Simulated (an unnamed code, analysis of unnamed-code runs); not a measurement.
## RbMgF3 (Pm-3m), nudged elastic band: V_Rb hop (4.1 Å) (q = −1)

Aim: the barrier of one jump in RbMgF3 (Pm-3m) at charge −1: V_Rb hop (4.1 Å). The model is a cell of 40 host atoms with 1 Rb taken out; Rb is the atom that moves.

Main program and level: unnamed code; plane-wave PAW DFT, r2SCAN; nudged elastic band between two relaxed defect structures at fixed charge in a uniform background.

## 1. Set-up

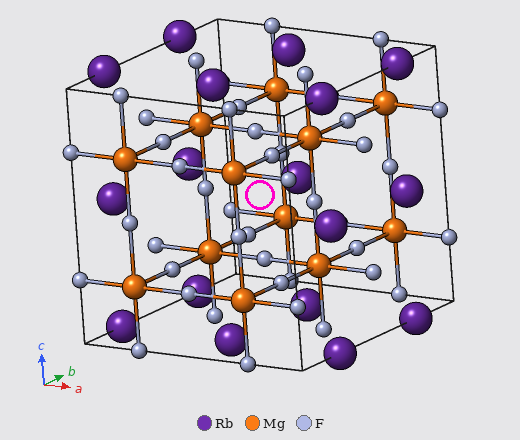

Start, viewed slightly off an axis; rubidium purple, magnesium orange, fluorine light blue. A ring marks the middle of the ideal hop wherever no atom is near it. Some periodic images of atoms are drawn too.

The cell holds 39 atoms: 7 Rb, 8 Mg and 24 F. Cell: a = 8.120 Å, b = 8.120 Å, c = 8.120 Å, α = 90.0°, β = 90.0°, γ = 90.0°. It derives from RbMgF3 (space group Pm-3m). Nearest the centre at fractional (0.500, 0.750, 0.500): Rb26 at 2.03 Å, F20 at 2.03 Å, F37 at 2.03 Å, F33 at 2.03 Å, F39 at 2.03 Å, Mg17 at 2.87 Å, Mg12 at 2.87 Å, Mg32 at 2.87 Å. The cell carries charge −1.

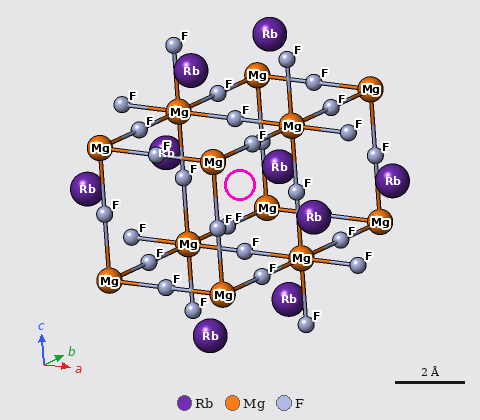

The atoms within 5 Å of the centre. A ring marks the middle of the ideal hop wherever no atom is near it.

The cell's shortest repeat is 8.1 Å.

## 2. Relaxation of the start point, charge −1

A barrier is counted from a minimum, so both ends are relaxed first. Small random displacements break the symmetry of the ideal sites, so that the defect can distort if it gains by it. The charge of −1 is set by the electron count, and a uniform background keeps the cell neutral.

File qm1.start/input.yaml:

```yaml
crystal:
  lattice:
    - [8.12006156, 0.0, 0.0]
    - [0.0, 8.12006156, 0.0]
    - [0.0, 0.0, 8.12006156]
  atoms:
    - { symbol: Rb, position: [0.0, 0.0, 0.0] }
    - { symbol: Mg, position: [0.25, 0.25, 0.25] }
    - { symbol: F, position: [0.0, 0.25, 0.25] }
    - { symbol: F, position: [0.25, 0.0, 0.25] }
    - { symbol: F, position: [0.25, 0.25, 0.0] }
    - { symbol: Rb, position: [0.0, 0.0, 0.5] }
    - { symbol: Mg, position: [0.25, 0.25, 0.75] }
    - { symbol: F, position: [0.0, 0.25, 0.75] }
    - { symbol: F, position: [0.25, 0.0, 0.75] }
    - { symbol: F, position: [0.25, 0.25, 0.5] }
    - { symbol: Rb, position: [0.0, 0.5, 0.0] }
    - { symbol: Mg, position: [0.25, 0.75, 0.25] }
    - { symbol: F, position: [0.0, 0.75, 0.25] }
    - { symbol: F, position: [0.25, 0.5, 0.25] }
    - { symbol: F, position: [0.25, 0.75, 0.0] }
    - { symbol: Rb, position: [0.0, 0.5, 0.5] }
    - { symbol: Mg, position: [0.25, 0.75, 0.75] }
    - { symbol: F, position: [0.0, 0.75, 0.75] }
    - { symbol: F, position: [0.25, 0.5, 0.75] }
    - { symbol: F, position: [0.25, 0.75, 0.5] }
    - { symbol: Rb, position: [0.5, 0.0, 0.0] }
    - { symbol: Mg, position: [0.75, 0.25, 0.25] }
    - { symbol: F, position: [0.5, 0.25, 0.25] }
    - { symbol: F, position: [0.75, 0.0, 0.25] }
    - { symbol: F, position: [0.75, 0.25, 0.0] }
    - { symbol: Rb, position: [0.5, 0.0, 0.5] }
    - { symbol: Mg, position: [0.75, 0.25, 0.75] }
    - { symbol: F, position: [0.5, 0.25, 0.75] }
    - { symbol: F, position: [0.75, 0.0, 0.75] }
    - { symbol: F, position: [0.75, 0.25, 0.5] }
    - { symbol: Rb, position: [0.5, 0.5, 0.0] }
    - { symbol: Mg, position: [0.75, 0.75, 0.25] }
    - { symbol: F, position: [0.5, 0.75, 0.25] }
    - { symbol: F, position: [0.75, 0.5, 0.25] }
    - { symbol: F, position: [0.75, 0.75, 0.0] }
    - { symbol: Mg, position: [0.75, 0.75, 0.75] }
    - { symbol: F, position: [0.5, 0.75, 0.75] }
    - { symbol: F, position: [0.75, 0.5, 0.75] }
    - { symbol: F, position: [0.75, 0.75, 0.5] }
total_charge: -1
basis:
  ecutwfc: 500
  xc_grid: 2
hamiltonian:
  xc: r2scan
kpoints:
  mp_grid: { grid: [1, 1, 1] }
scf:
  occupations: { method: fixed }
  max_iter: 100
output:
  forces: true
relax:
  f_tol: 0.015
  max_steps: 70
  random_displacement: { amplitude: 0.03, seed: 2469 }
```

Command:

```bash
dft run input.yaml --threads 4 --pin off --max-ram 7536MiB --backend cpu --events-out ev --progress --plain --runs-dir out
```

Numbers of over 12 decimals in the logs are rounded to 6 here.

The program printed:

```text
[... repeated set-up lines and file paths are left out, and long positions are rounded to six places ...]
The last accepted step is kept in <dir> (removed where the run ends without a failure and the disk answers)
Engine: dft, aarch64-unknown-linux-gnu
Pseudopotentials: kind: paw
Pseudopotential: Rb, paw, valence charge 9, recommended cutoff 500 eV (meta_gga), Rb.paw
Pseudopotential: Mg, paw, valence charge 10, recommended cutoff 500 eV (meta_gga), Mg.paw
Pseudopotential: F, paw, valence charge 7, recommended cutoff 500 eV (meta_gga), F.paw
Functional definition: r2SCAN
  parameter k0 = 0.174
  parameter k1 = 0.065
  parameter a1 = 4.9479
  exchange = r2scan_x(k0 = k0, k1 = k1, a1 = a1)
  correlation = r2scan_c
Crystal: 39 atoms, lattice volume = 535.400 Å³
Basis set: ecut = 500 eV, 13613 PW (Γ), exchange–correlation on 120×120×120 points (8 copies of the dense FFT grid, shifted against one another)
Bands: 195, of which v1, the nominal top of the filled ones, is band 156 counted from 1 (155 counted from 0)
Symmetry: 1 space group operations
k-points: 1
Non-local potential: Rb, projectors of the file, l = 0: 3, l = 1: 2, l = 2: 2
Non-local potential: Mg, projectors of the file, l = 0: 3, l = 1: 2, l = 2: 1
Non-local potential: F, projectors of the file, l = 0: 2, l = 1: 2, l = 2: 1
PAW form: soft (Blöchl's): semilocal exchange-correlation on the pseudo side does not see the compensation charge
PAW frozen core: Rb, regenerated for the run's functional (the file was generated under x = pbe(κ = 0.804, μ = 0.219515), c = pbe(β = 0.066725))
PAW frozen core: Mg, regenerated for the run's functional (the file was generated under x = pbe(κ = 0.804, μ = 0.219515), c = pbe(β = 0.066725))
PAW frozen core: F, regenerated for the run's functional (the file was generated under x = pbe(κ = 0.804, μ = 0.219515), c = pbe(β = 0.066725))
PAW one-centre angular grid: Rb, 302 points (default); XC on 160 Gauss nodes
PAW one-centre angular grid: Mg, 302 points (default); XC on 224 Gauss nodes
PAW one-centre angular grid: F, 302 points (default); XC on 160 Gauss nodes
Initial density: superposition of atomic densities (neutral atoms scaled as one to the charged cell's electrons: chi_scale 0, normalization atom), corrected by the library's trained network
Initial wavefunctions: pseudopotential atomic-orbital guess
Functional: x = r2scan, c = r2scan; τ floored in thin density (d = 2e-4 eV/Å³)
SCF iter   1: F=—  HF=-57852.741356 eV  |F-HF|=—  |Δ(HF+E_count)|=         —  Δρ=5.87e-3  dr2=1.32e-1  dr2_τ=7.07e-1  ethr=1.77e-3  ⟨swp⟩=6.0  Hψ=589  notcnv=0  defer=34
preconditioner: auto → Resta (q_TF=auto, 2.493 Å⁻¹)  ε∞=2.6  [insulator: Δε(μ)=8.121 eV  Ē_g=20.058 eV  n_scr=146 (ndim 8)  ℏωp=25.3 eV  f_vac=0.062  ε∞_Penn≈2.6]
SCF iter   2: F=—  HF=-57853.602444 eV  |F-HF|=—  |Δ(HF+E_count)|=   8.61e-1  Δρ=3.56e-3  dr2=5.69e-2  dr2_τ=3.46e-3  ethr=4.22e-5  ⟨swp⟩=3.0  Hψ=343  notcnv=0  defer=37
SCF iter   3: F=—  HF=-57853.591917 eV  |F-HF|=—  |Δ(HF+E_count)|=   1.05e-2  Δρ=1.57e-3  dr2=8.09e-3  dr2_τ=9.71e-4  ethr=1.82e-5  ⟨swp⟩=4.0  Hψ=326  notcnv=0  defer=37
SCF iter   4: F=—  HF=-57853.591377 eV  |F-HF|=—  |Δ(HF+E_count)|=   5.40e-4  Δρ=3.86e-4  dr2=6.31e-4  dr2_τ=7.08e-5  ethr=2.59e-6  ⟨swp⟩=2.0  Hψ=284  notcnv=0  defer=37
SCF iter   5: F=—  HF=-57853.591728 eV  |F-HF|=—  |Δ(HF+E_count)|=   3.52e-4  Δρ=1.03e-4  dr2=7.22e-5  dr2_τ=1.94e-5  ethr=2.02e-7  ⟨swp⟩=2.0  Hψ=321  notcnv=0  defer=37
SCF iter   6: F=—  HF=-57853.591789 eV  |F-HF|=—  |Δ(HF+E_count)|=   6.06e-5  Δρ=4.40e-5  dr2=1.31e-5  dr2_τ=1.07e-6  ethr=2.31e-8  ⟨swp⟩=2.0  Hψ=314  notcnv=0  defer=37
SCF iter   7: F=-57853.591809 eV  HF=-57853.591809 eV  |F-HF|=3.11e-7  |Δ(HF+E_count)|=   1.98e-5  Δρ=3.58e-5  dr2=4.03e-6  dr2_τ=3.95e-7  ethr=1.80e-9  ⟨swp⟩=4.0  Hψ=635  notcnv=0
SCF 1 converged in 7 iterations: F = -57853.591809 eV  dr2 = 4.03e-6
  greatest PAW one-centre occupation: 1.000 electrons in one spin orbital (limit 2), on the Mg atom at site 35 (counted from 0), in its partial waves of l = 0
relax step   1: F+E_penalty+E_count = -57853.59180916 eV  Δ(F+E_penalty+E_count) = +0.000e0 eV  max|allowed force component| = 7.851e-1 eV/Å  Δτ_max = 0.0000 Å  (7 SCF iters, dr2 threshold 5.63e-6 eV, accepted)
[... the SCF cycles and remarks between the steps are left out from here to the last step ...]
relax step   2: F+E_penalty+E_count = -57853.77977668 eV  Δ(F+E_penalty+E_count) = -1.880e-1 eV  max|allowed force component| = 4.540e-1 eV/Å  Δτ_max = 0.1390 Å  (6 SCF iters, dr2 threshold 3.85e-5 eV, accepted)
relax step   3: F+E_penalty+E_count = -57853.98810380 eV  Δ(F+E_penalty+E_count) = -2.083e-1 eV  max|allowed force component| = 4.650e-2 eV/Å  Δτ_max = 0.1064 Å  (6 SCF iters, dr2 threshold 1.29e-5 eV, accepted)
SCF iter   1: F=—  HF=-57853.987785 eV  |F-HF|=—  |Δ(HF+E_count)|=         —  Δρ=8.26e-4  dr2=1.77e-3  dr2_τ=1.12e-2  ethr=6.50e-6  ⟨swp⟩=6.0  Hψ=389  notcnv=0  defer=37
SCF iter   2: F=—  HF=-57853.989623 eV  |F-HF|=—  |Δ(HF+E_count)|=   1.84e-3  Δρ=4.19e-4  dr2=4.71e-4  dr2_τ=4.70e-5  ethr=5.68e-7  ⟨swp⟩=2.0  Hψ=347  notcnv=0  defer=37
SCF iter   3: F=—  HF=-57853.989699 eV  |F-HF|=—  |Δ(HF+E_count)|=   7.59e-5  Δρ=7.44e-5  dr2=1.71e-5  dr2_τ=3.15e-6  ethr=1.51e-7  ⟨swp⟩=2.0  Hψ=266  notcnv=0  defer=35
SCF iter   4: F=—  HF=-57853.989586 eV  |F-HF|=—  |Δ(HF+E_count)|=   1.12e-4  Δρ=2.73e-5  dr2=1.84e-6  dr2_τ=2.55e-7  ethr=5.48e-9  ⟨swp⟩=2.0  Hψ=316  notcnv=0  defer=35
SCF iter   5: F=—  HF=-57853.989587 eV  |F-HF|=—  |Δ(HF+E_count)|=   7.64e-7  Δρ=1.01e-5  dr2=3.54e-7  dr2_τ=3.26e-8  ethr=5.89e-10  ⟨swp⟩=2.0  Hψ=277  notcnv=0  defer=35
SCF iter   6: F=-57853.989587 eV  HF=-57853.989587 eV  |F-HF|=1.91e-8  |Δ(HF+E_count)|=   8.06e-8  Δρ=2.63e-6  dr2=3.63e-8  dr2_τ=1.97e-9  ethr=3.21e-11  ⟨swp⟩=4.0  Hψ=633  notcnv=0
SCF 4 converged in 6 iterations: F = -57853.989587 eV  dr2 = 3.63e-8
relax step   4: F+E_penalty+E_count = -57853.98958734 eV  Δ(F+E_penalty+E_count) = -1.484e-3 eV  max|allowed force component| = 1.578e-3 eV/Å  Δτ_max = 0.0058 Å  (6 SCF iters, accepted)
SCF converged after 6 iterations
the last check of whether an eigenvalue changes by more than its tolerance under the output density was not made (final_scf_spared)
Free energy (F): -57853.989587 eV
Harris-Foulkes:  -57853.989587 eV  (|F-HF|=1.91e-8)
Internal energy: -57853.989587 eV  (E = F + TS)
E sigma→0 (E₀):  -57853.989587 eV
Fermi energy:    2.045800 eV
--- Per-component energies (eV) ---
  E_band       = -4146.502705
  E_kinetic    = 7013.465008
  E_local      = -30853.683651  (includes V_loc(G=0)·N_el)
  E_nonlocal   = 3718.826923
  E_hartree    = 11092.814744
  E_xc         = -3030.667664
  E_vxc        = -4216.751523  (∫ρ·V_xc dr)
  E_paw        = -25691.288534  (= ΣΔE_a)
  E_vpaw       = -2280.929702  (= ΣTr[D̂ρ^β])
  E_aug_tail   = 0.022953  (compensation charges beyond the density's cutoff)
  E_vtau       = 286.909652  (kinetic-family band-sum trace: ∫τ·v_τ [+ j·A + Jᵃ·Aᵃ] dr)
  E_ewald      = -20101.487813
  E_core_change = -1.991554  (= ΣΔE_core)
  E_smearing   = -0.000000  (= −TS)
  E_closure    = -0.000000  (closes the sum)
  E_deformation_potential = -13.987417  (in the stress; not in F)
  Σ components = -57853.989587   (vs F -57853.989587, Δ=0.00e0)
--- Forces (eV/Å), atoms counted from 1 ---
  atom   1  Rb     0.00041859     0.00048615    -0.00010566
  atom   2  Mg    -0.00076830    -0.00029845    -0.00055358
  atom   3  F      0.00007078     0.00006159    -0.00002994
  atom   4  F     -0.00003189     0.00092974    -0.00013221
  atom   5  F      0.00007415     0.00004074     0.00028268
  atom   6  Rb     0.00044474     0.00018418     0.00013845
  atom   7  Mg    -0.00119735    -0.00116009     0.00121733
  atom   8  F      0.00036430     0.00045460     0.00009438
  atom   9  F     -0.00000229     0.00110417     0.00021495
  atom  10  F     -0.00011471     0.00019551    -0.00013637
  atom  11  Rb     0.00046720     0.00056264     0.00035444
  atom  12  Mg    -0.00119712     0.00126060    -0.00111185
  atom  13  F      0.00029301     0.00055358    -0.00002934
  atom  14  F     -0.00014416    -0.00010773    -0.00060330
  atom  15  F     -0.00003307     0.00064774     0.00011616
  atom  16  Rb     0.00041302     0.00043975    -0.00028873
  atom  17  Mg    -0.00088805     0.00066084     0.00168018
  atom  18  F      0.00006783     0.00069889    -0.00003848
  atom  19  F     -0.00011836     0.00006717     0.00022289
  atom  20  F      0.00003295     0.00055531    -0.00029812
  atom  21  Rb    -0.00008789     0.00022252     0.00010984
  atom  22  Mg     0.00139899    -0.00020929    -0.00109822
  atom  23  F      0.00012085    -0.00000488    -0.00065517
  atom  24  F      0.00024610     0.00094167    -0.00028307
  atom  25  F      0.00041615     0.00055195     0.00025357
  atom  26  Rb    -0.00039810     0.00039197     0.00013790
  atom  27  Mg     0.00134956    -0.00107620     0.00131390
  atom  28  F      0.00032938     0.00027264     0.00082102
  atom  29  F      0.00006643     0.00096890     0.00039799
  atom  30  F      0.00063311     0.00011355    -0.00010248
  atom  31  Rb     0.00015077     0.00021921     0.00034808
  atom  32  Mg     0.00061529     0.00141539    -0.00072602
  atom  33  F      0.00004657     0.00036655    -0.00033731
  atom  34  F      0.00053024    -0.00016923     0.00014161
  atom  35  F      0.00045752     0.00028707     0.00039003
  atom  36  Mg     0.00115768     0.00120282     0.00084154
  atom  37  F      0.00037450     0.00095805     0.00037473
  atom  38  F      0.00045320    -0.00021560     0.00048243
  atom  39  F      0.00023823     0.00103757     0.00057538
  max |Σ_I F_I| component: 1.46e-2 eV/Å
--- Relaxed structure (4 steps of the walk, 4 accepted, 0 SCFs on fresh bases) ---
  F+E_penalty+E_count = -57853.98958734 eV   max|allowed force component| = 1.578e-3 eV/Å
  atoms:
    - { symbol: Rb, position: [-0.000140, -0.000320, -8.206202923544516e-5] }
    - { symbol: Mg, position: [0.253496, 0.253307, 0.253550] }
    - { symbol: F, position: [-0.000143, 0.249604, 0.249834] }
    - { symbol: F, position: [0.249789, -0.000335, 0.249839] }
    - { symbol: F, position: [0.249789, 0.249608, -9.281814171622887e-5] }
    - { symbol: Rb, position: [-0.000156, -0.000338, 0.499913] }
    - { symbol: Mg, position: [0.253502, 0.253321, 0.746262] }
    - { symbol: F, position: [-0.000149, 0.249595, 0.749988] }
    - { symbol: F, position: [0.249789, -0.000334, 0.749987] }
    - { symbol: F, position: [0.245899, 0.245711, 0.499910] }
    - { symbol: Rb, position: [-0.000151, 0.499673, -0.000101] }
    - { symbol: Mg, position: [0.253513, 0.746022, 0.253562] }
    - { symbol: F, position: [-0.000138, 0.749733, 0.249835] }
    - { symbol: F, position: [0.245921, 0.499664, 0.245990] }
    - { symbol: F, position: [0.249797, 0.749734, -8.556486406128663e-5] }
    - { symbol: Rb, position: [-0.000144, 0.499672, 0.499922] }
    - { symbol: Mg, position: [0.253502, 0.746035, 0.746260] }
    - { symbol: F, position: [-0.000140, 0.749734, 0.749991] }
    - { symbol: F, position: [0.245920, 0.499668, 0.753846] }
    - { symbol: F, position: [0.245920, 0.753609, 0.499914] }
    - { symbol: Rb, position: [0.499867, -0.000339, -9.627434881492388e-5] }
    - { symbol: Mg, position: [0.746208, 0.253308, 0.253552] }
    - { symbol: F, position: [0.499851, 0.245722, 0.245979] }
    - { symbol: F, position: [0.749936, -0.000336, 0.249850] }
    - { symbol: F, position: [0.749914, 0.249583, -9.611326725034793e-5] }
    - { symbol: Rb, position: [0.499877, -0.000324, 0.499909] }
    - { symbol: Mg, position: [0.746206, 0.253320, 0.746259] }
    - { symbol: F, position: [0.499850, 0.245725, 0.753831] }
    - { symbol: F, position: [0.749932, -0.000337, 0.749963] }
    - { symbol: F, position: [0.753792, 0.245737, 0.499907] }
    - { symbol: Rb, position: [0.499855, 0.499683, -9.43091756148272e-5] }
    - { symbol: Mg, position: [0.746225, 0.746016, 0.253547] }
    - { symbol: F, position: [0.499864, 0.753607, 0.245989] }
    - { symbol: F, position: [0.753788, 0.499661, 0.245952] }
    - { symbol: F, position: [0.749920, 0.749751, -9.860020380026276e-5] }
    - { symbol: Mg, position: [0.746210, 0.746022, 0.746259] }
    - { symbol: F, position: [0.499852, 0.753584, 0.753825] }
    - { symbol: F, position: [0.753780, 0.499668, 0.753837] }
    - { symbol: F, position: [0.753793, 0.753567, 0.499897] }
```

Run time: 17 s. Hardware: 4 threads of Arm Neoverse V1, shared host; peak memory 0.77 GiB.

The steps of the relaxation:

```csv
step,energy less that of the first step (eV),largest force component (eV/Å)
1,0.0000,0.7851
2,-0.1880,0.4540
3,-0.3963,0.0465
4,-0.3978,0.0016
```

The atoms that moved most (Å, from the sites as typed, ahead of the random displacement, the mean shift of all atoms taken out):

```csv
atom,dx,dy,dz,length
Mg12,0.030,-0.030,0.030,0.051
Mg27,-0.030,0.030,-0.030,0.051
Mg7,0.030,0.030,-0.030,0.051
Mg36,-0.030,-0.030,-0.030,0.051
Mg22,-0.030,0.030,0.030,0.051
Mg17,0.030,-0.029,-0.030,0.051
Mg2,0.030,0.030,0.030,0.051
Mg32,-0.029,-0.030,0.030,0.051
```

Final coordinates:

```xyz
39
Lattice="8.1201 0.0000 0.0000 0.0000 8.1201 0.0000 0.0000 0.0000 8.1201" Properties=species:S:1:pos:R:3 pbc="T T T"
Rb   -0.0011   -0.0026   -0.0007
Mg    2.0584    2.0569    2.0588
F    -0.0012    2.0268    2.0287
F     2.0283   -0.0027    2.0287
F     2.0283    2.0268   -0.0008
Rb   -0.0013   -0.0027    4.0593
Mg    2.0585    2.0570    6.0597
F    -0.0012    2.0267    6.0899
F     2.0283   -0.0027    6.0899
F     1.9967    1.9952    4.0593
Rb   -0.0012    4.0574   -0.0008
Mg    2.0585    6.0577    2.0589
F    -0.0011    6.0879    2.0287
F     1.9969    4.0573    1.9975
F     2.0284    6.0879   -0.0007
Rb   -0.0012    4.0574    4.0594
Mg    2.0585    6.0579    6.0597
F    -0.0011    6.0879    6.0900
F     1.9969    4.0573    6.1213
F     1.9969    6.1194    4.0593
Rb    4.0590   -0.0027   -0.0008
Mg    6.0593    2.0569    2.0589
F     4.0588    1.9953    1.9974
F     6.0895   -0.0027    2.0288
F     6.0893    2.0266   -0.0008
Rb    4.0590   -0.0026    4.0593
Mg    6.0592    2.0570    6.0597
F     4.0588    1.9953    6.1212
F     6.0895   -0.0027    6.0897
F     6.1208    1.9954    4.0593
Rb    4.0589    4.0575   -0.0008
Mg    6.0594    6.0577    2.0588
F     4.0589    6.1193    1.9974
F     6.1208    4.0573    1.9971
F     6.0894    6.0880   -0.0008
Mg    6.0593    6.0577    6.0597
F     4.0588    6.1191    6.1211
F     6.1207    4.0573    6.1212
F     6.1208    6.1190    4.0592
```

Neighbours of Rb26 at the end:

```csv
atom,distance (Å)
F28,2.871
F30,2.871
F23,2.871
F33,2.871
F37,2.871
F10,2.871
F20,2.871
F39,2.871
F29,2.872
F24,2.872
F4,2.872
F9,2.872
```

This step gave:

```
free energy                                                                                       : -57853.9896 eV
largest move from the ideal geometry of this structure, a common shift of the far atoms taken out : 0.05137 Å
```

The relaxation gained 0.398 eV and ended with a largest force component of 0.0017 eV/Å.

(Continued in part 2 of 4.)

[Logs are printed without paths, hosts, clocks, repeated set-up lines and the standing remarks that a program may print on its own settings, such as how far it seeks lower states.]

[Hosts, paths, dates, database ids (printed as entryN), source tags and the programs' standing remarks are cut or masked in the printed files.]
